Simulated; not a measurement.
# Which axis? Three views of BaTiO₃

BaTiO₃ (space group P4/mmm, No. 123), with a = 4.053 Å and c = 4.880 Å. Cell and atoms were relaxed with PBEsol.

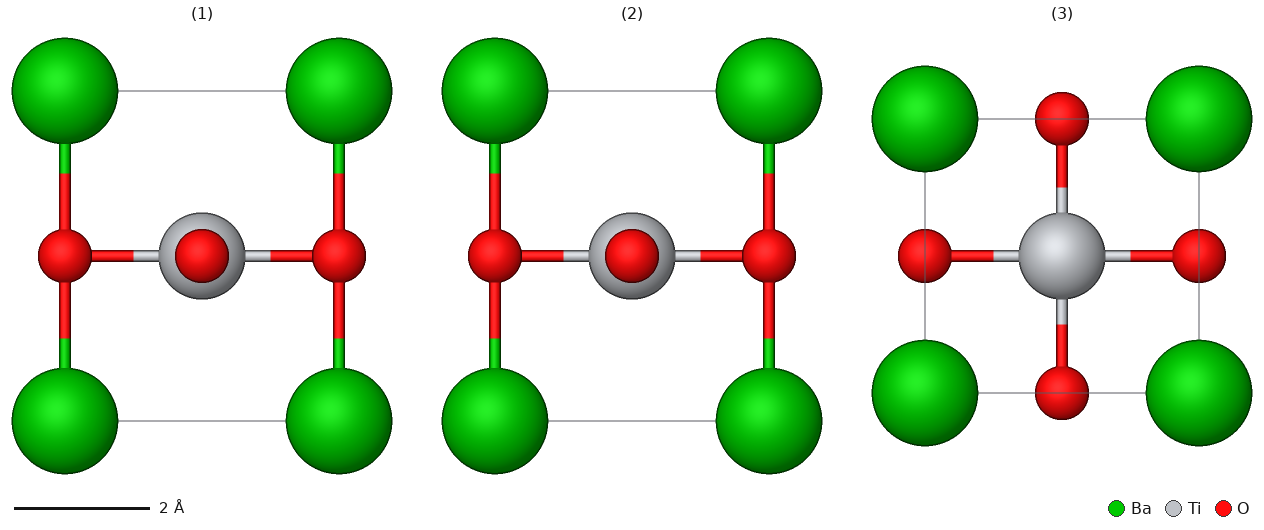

**Which panel looks down c?** Panel (3). Down c the outline of a tetragonal cell is a square, 4.05 Å on a side. The other two show rectangles of 4.05 by 4.88 Å.

Atoms that lie behind one another merge in such a view: the 17 balls drawn show at 7 places down a, 7 places down b and 9 places down c.

Whether BaTiO₃ takes this structure at room conditions isn't tested here.

Run time: 18 s on 8 threads of Arm Neoverse V2, shared host (cell relaxation, PBEsol, BaTiO3, 5 atoms, k-mesh 10×10×8, cutoff 600 eV).
